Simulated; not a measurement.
## Preparing BiPO4 (P2_1/m) as a host crystal

Aim: the runs on the perfect crystal BiPO4 (P2_1/m) that a defect calculation needs first.

Main program and level: unnamed code; plane-wave PAW DFT, PBEsol; single point of the host's primitive cell on a dense mesh; PAW set soft_1, in the first sound run; inputs show where later runs differ.

## 1. The structure

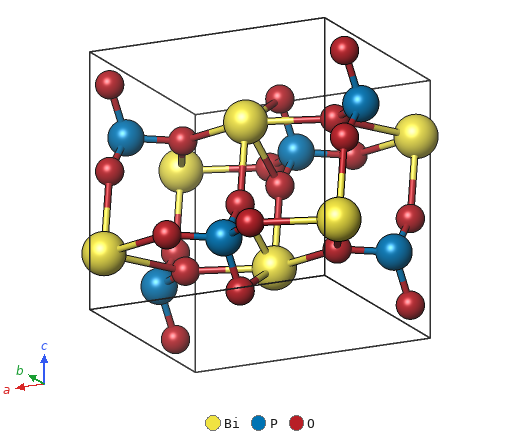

The cell as given, from a free direction (bismuth yellow, phosphorus blue, oxygen red). This picture shows the conventional cell, with its axes. Some periodic images of atoms are drawn too.

## 2. Primitive cell on a dense mesh

A dense mesh gives the host's converged energy, against which the supercell's sampling is tested.

Contents of dense/input.yaml:

```yaml
crystal:
  lattice:
    - [4.7249831427, 0.0, -0.0235137375]
    - [0.0, 7.1978263517, 0.0]
    - [-0.4294805951, 0.0, 4.7064667086]
  atoms:
    - { symbol: Bi, position: [0.1348010597, 0.75, 0.1345471455] }
    - { symbol: Bi, position: [0.8651989403, 0.25, 0.8654528545] }
    - { symbol: P, position: [0.6568022629, 0.75, 0.6563079946] }
    - { symbol: P, position: [0.3431977371, 0.25, 0.3436920054] }
    - { symbol: O, position: [0.8114937731, 0.5817794232, 0.8112302087] }
    - { symbol: O, position: [0.3112914757, 0.25, 0.6654325432] }
    - { symbol: O, position: [0.1885062269, 0.0817794232, 0.1887697913] }
    - { symbol: O, position: [0.1885062269, 0.4182205768, 0.1887697913] }
    - { symbol: O, position: [0.8114937731, 0.9182205768, 0.8112302087] }
    - { symbol: O, position: [0.6887085243, 0.75, 0.3345674568] }
    - { symbol: O, position: [0.3348994871, 0.75, 0.6875340032] }
    - { symbol: O, position: [0.6651005129, 0.25, 0.3124659968] }
basis:
  ecutwfc: 420
  xc_grid: 2
hamiltonian:
  xc: pbesol
  pseudopotentials: { kind: paw, paw: { folder: soft_1 }, xc_functional: pbe }
kpoints:
  mp_grid: { grid: [6, 4, 6] }
scf:
  occupations: { method: fermi_dirac, width: 0.01 }
  max_iter: 80
```

Launch:

```sh
$ dft run input.yaml --threads 4 --pin off --max-ram 15073MiB --backend cpu --events-out ev --progress --plain --runs-dir out
```

Numbers of over 12 decimals in the logs are rounded to 6 here.

What it wrote:

```text
Engine: dft, aarch64-unknown-linux-gnu
Pseudopotentials: kind: paw
Pseudopotential: Bi, paw, valence charge 15, recommended cutoff 420 eV (normal), soft_1/Bi.paw
Pseudopotential: P, paw, valence charge 5, recommended cutoff 420 eV (normal), soft_1/P.paw
Pseudopotential: O, paw, valence charge 6, recommended cutoff 420 eV (normal), soft_1/O.paw
Functional definition: PBEsol
  exchange = pbesol_x
  correlation = pbesol_c
Crystal: 12 atoms, lattice volume = 159.992 Å³
Basis set: ecut = 420 eV, 3109 PW (Γ), exchange–correlation on 64×100×64 points (8 copies of the dense FFT grid, shifted against one another)
Bands: 56, of which v1, the nominal top of the filled ones, is band 44 counted from 1 (43 counted from 0)
Symmetry: 4 space group operations
Space group: P21/m (ITA 11), of the structure as read, at distance tolerance 5.4e-5 Å
k-points: 60 of 144
Non-local potential: Bi, projectors of the file, l = 0: 2, l = 1: 2, l = 2: 2, l = 3: 1
Non-local potential: P, projectors of the file, l = 0: 2, l = 1: 2, l = 2: 1
Non-local potential: O, projectors of the file, l = 0: 2, l = 1: 2, l = 2: 1
PAW form: soft (Blöchl's): semilocal exchange-correlation on the pseudo side does not see the compensation charge
PAW frozen core: Bi, regenerated for the run's functional, and the local potential with it (the file was generated under x = pbe(κ = 0.804, μ = 0.219515), c = pbe(β = 0.066725))
PAW frozen core: P, regenerated for the run's functional, and the local potential with it (the file was generated under x = pbe(κ = 0.804, μ = 0.219515), c = pbe(β = 0.066725))
PAW frozen core: O, regenerated for the run's functional, and the local potential with it (the file was generated under x = pbe(κ = 0.804, μ = 0.219515), c = pbe(β = 0.066725))
PAW one-centre angular grid: Bi, 590 points (default); XC on 64 Gauss nodes
PAW one-centre angular grid: P, 110 points (default); XC on 64 Gauss nodes
PAW one-centre angular grid: O, 110 points (default); XC on 64 Gauss nodes
Initial density: superposition of atomic densities (chi_scale 0.1, normalization cell, long waves kept (reshape's long-wave potential 0.05 eV rms))
Initial wavefunctions: pseudopotential atomic-orbital guess
Functional: x = pbesol(κ = 0.804, μ = 0.123457), c = pbesol(β = 0.046)
SCF iter   1: F=—  HF=-30461.557691 eV  |F-HF|=—  |Δ(HF+E_count)|=         —  Δρ=8.09e-2  dr2=9.13e0  ethr=3.10e-3  ⟨swp⟩=7.2  Hψ=15359  notcnv=0  defer=30
preconditioner: auto → Resta (q_TF=auto, 2.470 Å⁻¹)  ε∞=3.2  [insulator: Δε(μ)=4.265 eV  Ē_g=18.515 eV  σ=0.010 eV  W_gap=1.00  n_scr=36 (ndim 8)  ℏωp=27.5 eV  f_vac=0.021  D(μ)=0.00/eV (n_scr^D=0)  ε∞_Penn≈3.2]
SCF iter   2: F=—  HF=-30459.514636 eV  |F-HF|=—  |Δ(HF+E_count)|=    2.04e0  Δρ=3.60e-2  dr2=9.54e-1  ethr=3.10e-3  ⟨swp⟩=3.9  Hψ=8618  notcnv=0  defer=359
SCF iter   3: F=—  HF=-30459.415997 eV  |F-HF|=—  |Δ(HF+E_count)|=   9.86e-2  Δρ=1.52e-2  dr2=2.41e-1  ethr=1.08e-3  ⟨swp⟩=4.0  Hψ=6233  notcnv=0  defer=59
automatic band count: iteration 3 solves 51 bands in place of 56: the levels show a gap, and the empty bands left out lie too high to hold charge; the band table lists the bands solved (type scf.n_extra_bands for more)
SCF iter   4: F=—  HF=-30459.415604 eV  |F-HF|=—  |Δ(HF+E_count)|=   3.93e-4  Δρ=2.60e-3  dr2=7.29e-3  ethr=2.74e-4  ⟨swp⟩=3.5  Hψ=6183  notcnv=0  defer=59
SCF iter   5: F=—  HF=-30459.420209 eV  |F-HF|=—  |Δ(HF+E_count)|=   4.61e-3  Δρ=9.74e-4  dr2=1.34e-3  ethr=8.29e-6  ⟨swp⟩=3.2  Hψ=5840  notcnv=0  defer=59
SCF iter   6: F=—  HF=-30459.420937 eV  |F-HF|=—  |Δ(HF+E_count)|=   7.28e-4  Δρ=6.29e-4  dr2=5.07e-4  ethr=1.53e-6  ⟨swp⟩=2.8  Hψ=5441  notcnv=0  defer=59
SCF iter   7: F=—  HF=-30459.421025 eV  |F-HF|=—  |Δ(HF+E_count)|=   8.78e-5  Δρ=1.12e-4  dr2=1.77e-5  ethr=5.76e-7  ⟨swp⟩=2.4  Hψ=5429  notcnv=0  defer=59
SCF iter   8: F=—  HF=-30459.420795 eV  |F-HF|=—  |Δ(HF+E_count)|=   2.30e-4  Δρ=2.95e-5  dr2=1.51e-6  ethr=2.02e-8  ⟨swp⟩=2.9  Hψ=5204  notcnv=0  defer=59
SCF iter   9: F=-30459.420797 eV  HF=-30459.420797 eV  |F-HF|=2.99e-8  |Δ(HF+E_count)|=   2.07e-6  Δρ=6.26e-6  dr2=5.78e-8  ethr=1.82e-10  ⟨swp⟩=2.6  Hψ=9474  notcnv=0
SCF 1 converged in 9 iterations: F = -30459.420797 eV  dr2 = 5.78e-8
  greatest PAW one-centre occupation: 0.991 electrons in one spin orbital (limit 2), on the Bi atom at site 1 (counted from 0), in its partial waves of l = 2
SCF converged after 9 iterations
Free energy (F): -30459.420797 eV
Harris-Foulkes:  -30459.420797 eV  (|F-HF|=2.99e-8)
Internal energy: -30459.420797 eV  (E = F + TS)
E sigma→0 (E₀):  -30459.420797 eV
Fermi energy:    8.522413 eV
--- Per-component energies (eV) ---
  E_band       = -337.671404
  E_kinetic    = 2014.025194
  E_local      = -5834.834093  (includes V_loc(G=0)·N_el)
  E_nonlocal   = 1304.676213
  E_hartree    = 2120.420733
  E_xc         = -1021.235390
  E_vxc        = -1122.219573  (∫ρ·V_xc dr)
  E_paw        = -23352.846441  (= ΣΔE_a)
  E_vpaw       = -940.158790  (= ΣTr[D̂ρ^β])
  E_aug_tail   = 0.006750  (compensation charges beyond the density's cutoff)
  E_ewald      = -5690.187848
  E_core_change = 0.554084  (= ΣΔE_core)
  E_smearing   = -0.000000  (= −TS)
  E_closure    = -0.000000  (closes the sum)
  Σ components = -30459.420797   (vs F -30459.420797, Δ=0.00e0)
```

Wall time 6.3 s (4 threads of Arm Neoverse V2, shared host); peak memory 0.71 GiB; 24 s of CPU time.

Reading the cycles: dr2 is the Hartree energy of the density residual (eV), the measure of convergence; HF is the Harris–Foulkes estimate of the energy, which meets the free energy F at convergence.

## 3. Self-consistent run

This step: plane-wave PAW DFT, PBEsol; single point of the defect-free supercell, a test of its k-points; PAW set soft_1.

System of this step: BiPO4 (P2_1/m). It takes space group Cmcm (No. 63, orthorhombic). The conventional cell has a = 6.996 Å, b = 6.355 Å, c = 7.198 Å, α = 90.00°, β = 90.00°, γ = 90.00°. Nearest to Bi lie 8 O at 2.38 to 2.70 Å. P has 4 O at 1.54 to 1.56 Å nearest. O has 1 P at 1.56 Å and 2 Bi at 2.38 to 2.41 Å nearest. O has 1 P at 1.54 Å and 2 Bi at 2.39 to 2.70 Å nearest. Farther neighbours and most contacts between anions are not listed. That group holds within 0.01 Å; judged at 0.001 Å it is P2_1/m (No. 11).

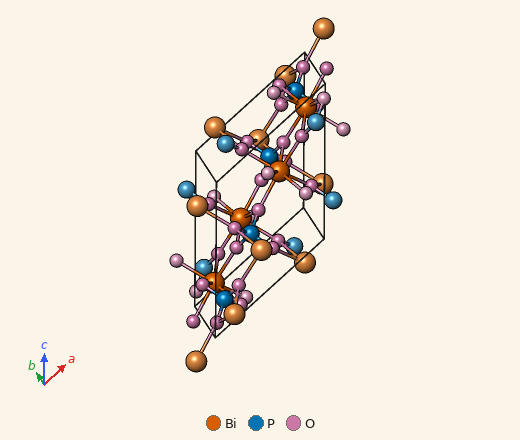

The cell of this step (bismuth orange, phosphorus blue, oxygen pink). Some periodic images of atoms are drawn too.

Contents of pristine.sampling/input.yaml:

```yaml
crystal:
  lattice:
    - [-0.4294805951, 7.1978263517, 4.7064667086]
    - [4.2955025476, 0.0, 4.6829529711]
    - [4.7249831427, 7.1978263517, -0.0235137375]
  atoms:
    - { symbol: Bi, position: [0.3748730429, 0.7596741026, 0.3751269571] }
    - { symbol: Bi, position: [0.8748730429, 0.2596741026, 0.8751269571] }
    - { symbol: Bi, position: [0.1251269571, 0.7403258974, 0.1248730429] }
    - { symbol: Bi, position: [0.6251269571, 0.2403258974, 0.6248730429] }
    - { symbol: P, position: [0.3747528658, 0.2815551288, 0.3752471342] }
    - { symbol: P, position: [0.8747528658, 0.7815551288, 0.8752471342] }
    - { symbol: P, position: [0.1252471342, 0.2184448712, 0.1247528658] }
    - { symbol: P, position: [0.6252471342, 0.7184448712, 0.6247528658] }
    - { symbol: O, position: [0.2907579294, 0.5204722793, 0.2910214938] }
    - { symbol: O, position: [0.7907579294, 0.0204722793, 0.7910214938] }
    - { symbol: O, position: [0.3020705337, 0.3633620095, 0.9479294663] }
    - { symbol: O, position: [0.8020705337, 0.8633620095, 0.4479294663] }
    - { symbol: O, position: [0.0410214938, 0.1477482975, 0.0407579294] }
    - { symbol: O, position: [0.5410214938, 0.6477482975, 0.5407579294] }
    - { symbol: O, position: [0.2092420706, 0.9795277207, 0.2089785062] }
    - { symbol: O, position: [0.7092420706, 0.4795277207, 0.7089785062] }
    - { symbol: O, position: [0.4589785062, 0.3522517025, 0.4592420706] }
    - { symbol: O, position: [0.9589785062, 0.8522517025, 0.9592420706] }
    - { symbol: O, position: [0.1979294663, 0.1366379905, 0.5520705337] }
    - { symbol: O, position: [0.6979294663, 0.6366379905, 0.0520705337] }
    - { symbol: O, position: [0.051317258, 0.6362167452, 0.698682742] }
    - { symbol: O, position: [0.551317258, 0.1362167452, 0.198682742] }
    - { symbol: O, position: [0.448682742, 0.8637832548, 0.801317258] }
    - { symbol: O, position: [0.948682742, 0.3637832548, 0.301317258] }
basis:
  ecutwfc: 420
  xc_grid: 2
hamiltonian:
  xc: pbesol
  pseudopotentials: { kind: paw, paw: { folder: soft_1 }, xc_functional: pbe }
kpoints:
  mp_grid: { grid: [1, 1, 1], shift: [0.25, 0.25, 0.25] }
scf:
  occupations: { method: fermi_dirac, width: 0.01 }
  max_iter: 80
```

What it wrote:

```text
[...]
Crystal: 24 atoms, lattice volume = 319.985 Å³
Basis set: ecut = 420 eV, 6273 PW (Γ), exchange–correlation on 120×90×120 points (8 copies of the dense FFT grid, shifted against one another)
Bands: 112, of which v1, the nominal top of the filled ones, is band 88 counted from 1 (87 counted from 0)
Symmetry: 4 space group operations
k-points: 1
[...]
SCF iter   1: F=—  HF=-60924.472634 eV  |F-HF|=—  |Δ(HF+E_count)|=         —  Δρ=7.92e-2  dr2=1.73e1  ethr=3.10e-3  ⟨swp⟩=7.0  Hψ=531  notcnv=0  defer=2
[...]
SCF iter  10: F=-60920.370657 eV  HF=-60920.370657 eV  |F-HF|=4.32e-8  |Δ(HF+E_count)|=   4.26e-8  Δρ=6.08e-6  dr2=1.01e-7  ethr=1.82e-10  ⟨swp⟩=3.0  Hψ=239  notcnv=0
SCF 1 converged in 10 iterations: F = -60920.370657 eV  dr2 = 1.01e-7
[...]
SCF converged after 10 iterations
Free energy (F): -60920.370657 eV
[...]
Internal energy: -60920.370657 eV  (E = F + TS)
E sigma→0 (E₀):  -60920.370657 eV
Fermi energy:    8.754389 eV
[...]
```

It took 0.99 s on 4 threads; peak memory 0.52 GiB; 3.3 s of CPU time.

Numbers from this step:

| Item | Value |
| --- | --- |
| energy over dense mesh | -0.06371 eV/atom |

## 4. Defect free supercell relaxed from its symmetric sites

This cell, the one that will hold the defects, is built from the relaxed host. Its coarser k-points can move the atoms a little, so it is relaxed from the symmetric sites, as the reference for the test of stability.

This step: plane-wave PAW DFT, PBEsol; relaxation of the defect-free supercell from its symmetric sites; PAW set soft_1.

pristine.symmetric/input.yaml, as its differences from pristine.sampling/input.yaml of step 3:

```diff
@@ -37,3 +37,3 @@
 kpoints:
-  mp_grid: { grid: [1, 1, 1], shift: [0.25, 0.25, 0.25] }
+  mp_grid: { grid: [2, 2, 2], shift: [0.5, 0.5, 0.5] }
 scf:
@@ -41 +41,12 @@
   max_iter: 80
+output:
+  forces: true
+relax:
+  f_tol: 0.01
+  max_steps: 60
+  escape_saddle: false
+checkpoint:
+  write: "../pristine.symmetric.run"
+  compress: false
+  write_wavefunctions: false
+  write_every: 100000
```

What it wrote:

```text
[... repeated set-up lines and file paths are left out, and long positions are rounded to six places ...]
Warning: crystal.symmetry: narrowed to the stabiliser of the k-point mesh — unitary ops 8 → 4; [...]
[...]
Crystal: 24 atoms, lattice volume = 319.985 Å³
Basis set: ecut = 420 eV, 6273 PW (Γ), exchange–correlation on 120×90×120 points (8 copies of the dense FFT grid, shifted against one another)
Bands: 112, of which v1, the nominal top of the filled ones, is band 88 counted from 1 (87 counted from 0)
Symmetry: 4 space group operations
k-points: 4 of 8
[...]
SCF iter   1: F=—  HF=-60923.091311 eV  |F-HF|=—  |Δ(HF+E_count)|=         —  Δρ=8.09e-2  dr2=1.83e1  ethr=3.10e-3  ⟨swp⟩=6.8  Hψ=1995  notcnv=0  defer=30
[...]
SCF iter   8: F=-60918.810546 eV  HF=-60918.810544 eV  |F-HF|=1.93e-6  |Δ(HF+E_count)|=   2.92e-5  Δρ=2.64e-5  dr2=2.25e-6  ethr=1.42e-9  ⟨swp⟩=6.0  Hψ=1636  notcnv=0
SCF 1 converged in 8 iterations: F = -60918.810546 eV  dr2 = 2.25e-6
[...]
relax step   1: F+E_penalty+E_count = -60918.81054616 eV  Δ(F+E_penalty+E_count) = +0.000e0 eV  max|allowed force component| = 2.913e-2 eV/Å  Δτ_max = 0.0000 Å  (8 SCF iters, dr2 threshold 2.50e-6 eV, accepted)
[... the SCF cycles and remarks between the steps are left out from here to the last step ...]
relax step   2: F+E_penalty+E_count = -60918.81101894 eV  Δ(F+E_penalty+E_count) = -4.728e-4 eV  max|allowed force component| = 2.623e-2 eV/Å  Δτ_max = 0.0033 Å  (5 SCF iters, accepted)
relax step   3: F+E_penalty+E_count = -60918.81111444 eV  Δ(F+E_penalty+E_count) = -9.550e-5 eV  max|allowed force component| = 2.325e-2 eV/Å  Δτ_max = 0.0023 Å  (5 SCF iters, accepted)
relax step   4: F+E_penalty+E_count = -60918.81116850 eV  Δ(F+E_penalty+E_count) = -5.406e-5 eV  max|allowed force component| = 1.065e-2 eV/Å  Δτ_max = 0.0011 Å  (4 SCF iters, dr2 threshold 4.24e-7 eV, accepted)
SCF iter   1: F=—  HF=-60918.811492 eV  |F-HF|=—  |Δ(HF+E_count)|=         —  Δρ=8.21e-5  dr2=1.23e-5  ethr=7.80e-8  ⟨swp⟩=3.0  Hψ=843  notcnv=0  defer=77
[...]
SCF iter   4: F=-60918.811184 eV  HF=-60918.811184 eV  |F-HF|=2.40e-8  |Δ(HF+E_count)|=   8.38e-9  Δρ=4.19e-6  dr2=4.11e-8  ethr=5.68e-11  ⟨swp⟩=5.2  Hψ=1488  notcnv=0
SCF 5 converged in 4 iterations: F = -60918.811184 eV  dr2 = 4.11e-8
relax step   5: F+E_penalty+E_count = -60918.81118385 eV  Δ(F+E_penalty+E_count) = -1.534e-5 eV  max|allowed force component| = 2.496e-3 eV/Å  Δτ_max = 0.0009 Å  (4 SCF iters, accepted)
SCF converged after 4 iterations
Free energy (F): -60918.811184 eV
[...]
Internal energy: -60918.811184 eV  (E = F + TS)
E sigma→0 (E₀):  -60918.811184 eV
Fermi energy:    8.701760 eV
[...]
--- Forces (eV/Å), atoms counted from 1 ---
  atom   1  Bi    -0.00050174     0.00049299    -0.00035550
  atom   2  Bi    -0.00050174     0.00049299    -0.00035550
  atom   3  Bi     0.00050174    -0.00049299     0.00035550
  atom   4  Bi     0.00050174    -0.00049299     0.00035550
  atom   5  P      0.00128097     0.00078392     0.00170025
  atom   6  P      0.00128097     0.00078392     0.00170025
  atom   7  P     -0.00128097    -0.00078392    -0.00170025
  atom   8  P     -0.00128097    -0.00078392    -0.00170025
  atom   9  O      0.00030723     0.00114158     0.00020253
  atom  10  O      0.00030723     0.00114158     0.00020253
  atom  11  O     -0.00151518     0.00008813     0.00238154
  atom  12  O     -0.00151518     0.00008813     0.00238154
  atom  13  O     -0.00014048     0.00202845    -0.00002625
  atom  14  O     -0.00014048     0.00202845    -0.00002625
  atom  15  O     -0.00030723    -0.00114158    -0.00020253
  atom  16  O     -0.00030723    -0.00114158    -0.00020253
  atom  17  O      0.00014048    -0.00202845     0.00002625
  atom  18  O      0.00014048    -0.00202845     0.00002625
  atom  19  O      0.00151518    -0.00008813    -0.00238154
  atom  20  O      0.00151518    -0.00008813    -0.00238154
  atom  21  O     -0.00249577    -0.00008810     0.00082950
  atom  22  O     -0.00249577    -0.00008810     0.00082950
  atom  23  O      0.00249577     0.00008810    -0.00082950
  atom  24  O      0.00249577     0.00008810    -0.00082950
  max |Σ_I F_I| component: 1.68e-18 eV/Å
--- Relaxed structure (5 steps of the walk, 5 accepted, 0 SCFs on fresh bases) ---
  F+E_penalty+E_count = -60918.81118385 eV   max|allowed force component| = 2.496e-3 eV/Å
  atoms:
    - { symbol: Bi, position: [0.374846, 0.760590, 0.375148] }
    - { symbol: Bi, position: [0.874846, 0.260590, 0.875148] }
    - { symbol: Bi, position: [0.125154, 0.739410, 0.124852] }
    - { symbol: Bi, position: [0.625154, 0.239410, 0.624852] }
    - { symbol: P, position: [0.374682, 0.281486, 0.375311] }
    - { symbol: P, position: [0.874682, 0.781486, 0.875311] }
    - { symbol: P, position: [0.125318, 0.218514, 0.124689] }
    - { symbol: P, position: [0.625318, 0.718514, 0.624689] }
    - { symbol: O, position: [0.290730, 0.520385, 0.291078] }
    - { symbol: O, position: [0.790730, 0.020385, 0.791078] }
    - { symbol: O, position: [0.302149, 0.363658, 0.947862] }
    - { symbol: O, position: [0.802149, 0.863658, 0.447862] }
    - { symbol: O, position: [0.041080, 0.147819, 0.040732] }
    - { symbol: O, position: [0.541080, 0.647819, 0.540732] }
    - { symbol: O, position: [0.209270, 0.979615, 0.208922] }
    - { symbol: O, position: [0.709270, 0.479615, 0.708922] }
    - { symbol: O, position: [0.458920, 0.352181, 0.459268] }
    - { symbol: O, position: [0.958920, 0.852181, 0.959268] }
    - { symbol: O, position: [0.197851, 0.136342, 0.552138] }
    - { symbol: O, position: [0.697851, 0.636342, 0.052138] }
    - { symbol: O, position: [0.051186, 0.635836, 0.698803] }
    - { symbol: O, position: [0.551186, 0.135836, 0.198803] }
    - { symbol: O, position: [0.448814, 0.864164, 0.801197] }
    - { symbol: O, position: [0.948814, 0.364164, 0.301197] }
```

Wall time 7.8 s (4 threads); peak memory 0.97 GiB; 29 s of CPU time.

The steps of the relaxation:

```tsv
step	energy less that of the first step (eV)	largest force component (eV/Å)
1	0.0000	0.0291
2	-0.0005	0.0262
3	-0.0006	0.0232
4	-0.0006	0.0107
5	-0.0006	0.0025
```

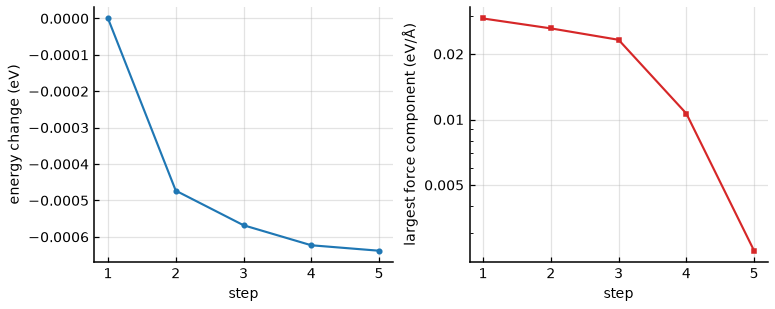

Energy and largest force along the relaxation.

The relaxed structure:

```xyz
24
Lattice="-0.4295 7.1978 4.7065 4.2955 0.0000 4.6830 4.7250 7.1978 -0.0235" Properties=species:S:1:pos:R:3 pbc="T T T"
Bi    4.8787    5.3983    5.3172
Bi    4.8787   12.5962    5.3172
Bi    3.7123    1.7995    4.0487
Bi    3.7123    8.9973    4.0487
P     2.8215    5.3983    3.0728
P     7.1170   12.5961    7.7557
P     1.4740    1.7995    1.6102
P     5.7695    8.9973    6.2931
O     3.4858    4.1877    3.7984
O     3.4858   11.3856    3.7984
O     5.9110    8.9974    3.1028
O     5.4815    8.9974    7.8092
O     0.8098    0.5889    0.8846
O     5.1053    7.7867    5.5676
O     5.1052    3.0101    5.5675
O     5.1052   10.2079    5.5675
O     3.4857    6.6090    3.7983
O     7.7812   13.8068    8.4813
O     3.1095    5.3983    1.5567
O     2.6800    5.3983    6.2631
O     6.0111    5.3983    3.2021
O     1.2861    5.3983    3.2256
O     7.3049    8.9974    6.1403
O     2.5799    8.9974    6.1638
```

From the first step to the last the energy fell by 0.001 eV, and the largest move was 0.006 Å (Bi1 and 3 other atoms alike).

[end of part 1 of 2]

[Logs are printed without paths, hosts, clocks, repeated set-up lines and the standing remarks that a program may print on its own settings, such as how far it seeks lower states.]

[Hosts, paths, dates, database ids (printed as entryN), source tags and the programs' standing remarks are cut or masked in the printed files.]

[Runs of the host that timed out are not shown.]

[For some hosts the program warned that the k-mesh of the response run may be too coarse for force constants and the static dielectric constant; such warnings are not always shown.]
